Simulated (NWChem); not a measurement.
# C4H4O (furan) at PBE/cc-pVTZ

Wanted: energy and forces of C4H4O (furan). Input form: an ASE script.

The calculation is run with NWChem 7.3.0.

**Measured values to compare with.**

NIST CCCBDB quotes, for the gas: dipole moment 0.66 D.

The results are compared with them further down.

## Step 1: The structure to begin with

The species is C4H4O (9 atoms), meant as a singlet with charge 0. As SMILES, `c1ccoc1`. Geometry: relaxed at PBE0-D4/def2-TZVP.

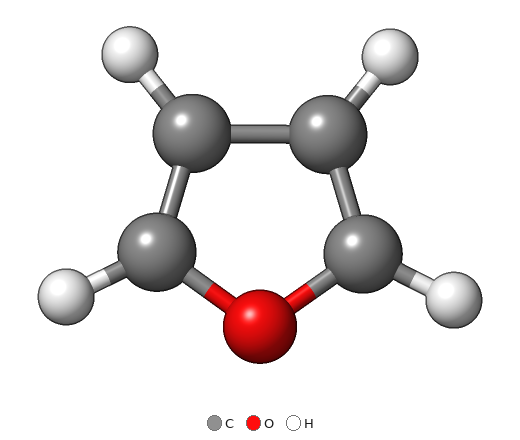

The structure, seen from a chosen angle (carbon grey, oxygen red, hydrogen white).

## Step 2: Energy and forces at PBE/cc-pVTZ

File run.py:

```python
from ase import Atoms
from ase.calculators.nwchem import NWChem

mol = Atoms(['C', 'C', 'C', 'O', 'C', 'H', 'H', 'H', 'H'], positions=[
    [0.281100, 0.977400, -0.084000],
    [0.817600, -0.248800, -0.579600],
    [-0.000500, -1.224800, -0.122600],
    [-1.001000, -0.697400, 0.616400],
    [-0.817300, 0.641100, 0.630900],
    [0.663600, 1.973100, -0.240900],
    [1.694300, -0.382300, -1.192800],
    [-0.006600, -2.296600, -0.230700],
    [-1.542600, 1.212000, 1.186300],
])

calc = NWChem(
    label='c4h4o',
    theory='dft',
    memory='2200 mb',
    basis='cc-pVTZ',
    basispar='spherical bse',
    dft={'xc': 'xpbe96 cpbe96', 'mult': '1', 'grid': 'fine', 'convergence': 'energy 1e-08', 'iterations': '100', 'mulliken': None},
)
mol.calc = calc

forces = mol.get_forces()
print(f"energy = {mol.get_potential_energy():.6f} eV")
print("forces (eV/A):")
for s, f in zip(mol.symbols, forces):
    print(f"{s:2s} {f[0]:10.5f} {f[1]:10.5f} {f[2]:10.5f}")
print("dipole (e A):", mol.get_dipole_moment().round(4))
```

Launch:

```sh
$ export ASE_NWCHEM_COMMAND="nwchem PREFIX.nwi > PREFIX.nwo"
$ python run.py
```

The log of the run:

```text
energy = -6253.921976 eV
forces (eV/A):
C     0.34077    0.20646   -0.21525
C     0.32725    0.24888   -0.19438
C     0.15571   -0.51947   -0.16193
O    -0.66612   -0.45262    0.40613
C    -0.26580    0.44125    0.23150
H     0.09184    0.21253   -0.04083
H     0.19160   -0.01738   -0.13246
H    -0.01116   -0.23474   -0.01712
H    -0.16409    0.11513    0.12444
dipole (e A): [ 0.0713  0.0489 -0.0436]
```

The calculator wrote c4h4o.nwi:

```
title "c4h4o"

permanent_dir c4h4o

scratch_dir c4h4o

start c4h4o

geometry units angstrom nocenter noautosym noautoz
  C  2.8110000000000002e-01 9.7740000000000005e-01 -8.4000000000000005e-02
  C  8.1759999999999999e-01 -2.4879999999999999e-01 -5.7960000000000000e-01
  C  -5.0000000000000001e-04 -1.2248000000000001e+00 -1.2260000000000000e-01
  O  -1.0009999999999999e+00 -6.9740000000000002e-01 6.1639999999999995e-01
  C  -8.1730000000000003e-01 6.4110000000000000e-01 6.3090000000000002e-01
  H  6.6359999999999997e-01 1.9731000000000001e+00 -2.4090000000000000e-01
  H  1.6942999999999999e+00 -3.8229999999999997e-01 -1.1928000000000001e+00
  H  -6.6000000000000000e-03 -2.2966000000000002e+00 -2.3069999999999999e-01
  H  -1.5426000000000000e+00 1.2120000000000000e+00 1.1862999999999999e+00
end

memory 2200 mb

basis spherical bse noprint
   * library cc-pVTZ
end

dft
  xc xpbe96 cpbe96
  mult 1
  grid fine
  convergence energy 1e-08
  iterations 100
  mulliken
end

task dft gradient
```

c4h4o.nwo:

```text
Northwest Computational Chemistry Package (NWChem) 7.3.0
             --------------------------------------------------------

           Job information
           ---------------

    nwchem branch   = 7.3.0
    use scalapack   = T
    input           = c4h4o.nwi
    prefix          = c4h4o.
    data base       = c4h4o/c4h4o.db
    status          = startup
    nproc           =        1

           Memory information
           ------------------

    heap     =     72089598 doubles =      550.0 Mbytes
    stack    =     72089595 doubles =      550.0 Mbytes
    global   =    144179200 doubles =     1100.0 Mbytes (distinct from heap & stack)
    total    =    288358393 doubles =     2200.0 Mbytes
    verify   = yes
    hardfail = no

           Directory information
           ---------------------

  0 permanent = c4h4o
  0 scratch   = c4h4o

[... 102 lines left out ...]
  convergence criterion.
[... 17 lines left out ...]
          Convergence on gradient requested:  5.00D-04
[... 23 lines left out ...]
          Convergence aids based upon iterative change in
[... 28 lines left out ...]
 1-e energy   =    -627.411946
[... 42 lines left out ...]
         Total DFT energy =     -229.827395416177
[... 2 lines left out ...]
    Exchange-Corr. energy =      -31.507986592211
[... 1513 lines left out ...]
          Convergence on energy requested:  1.00D-08
[... 21 lines left out ...]
          Spatial weights used:  Erf1
[... 4 lines left out ...]
          total energy or number of iterations.
[... 21 lines left out ...]
                                       c4h4o

  charge          =   0.00
  wavefunction    = closed shell

                         DFT ENERGY GRADIENTS

    atom               coordinates                        gradient
                 x          y          z           x          y          z
   1 C       0.531202   1.847018  -0.158737   -0.006627  -0.004015   0.004186
   2 C       1.545040  -0.470164  -1.095285   -0.006364  -0.004840   0.003780
   3 C      -0.000945  -2.314536  -0.231680   -0.003028   0.010102   0.003149
[... 5 lines of this table left out ...]
   9 H      -2.915091   2.290348   2.241782    0.003191  -0.002239  -0.002420

                 ----------------------------------------
                 |  Time  |  1-e(secs)   |  2-e(secs)   |
                 ----------------------------------------
                 |  CPU   |       0.04   |      39.26   |
                 ----------------------------------------
                 |  WALL  |       0.04   |      39.26   |
                 ----------------------------------------

 Task  times  cpu:      182.5s     wall:      182.5s
 Total times  cpu:      182.6s     wall:      182.6s
```

Wall time 3.1 min (1 thread of AMD EPYC 7R13 (Zen 3), shared host); peak memory 0.14 GiB.

## Step 3: What came out

Level: PBE/cc-pVTZ.

| quantity | value |
| --- | --- |
| total energy | -229.82740 Eh |
| dipole moment | 0.47 D |
| HOMO energy | -5.59 eV |
| LUMO energy | -0.60 eV |
| HOMO–LUMO gap | 5.00 eV |
| largest force on an atom | 0.902 eV/Å |

In words: Mulliken charges run from -0.15 on C1 to +0.12 on H8. The largest force is 0.90 eV/Å: the shape isn't a stationary point for this species at this level. Experiment gives 0.66 D for the dipole moment (NIST CCCBDB), so the computed value is 0.19 D (30 %) too low.
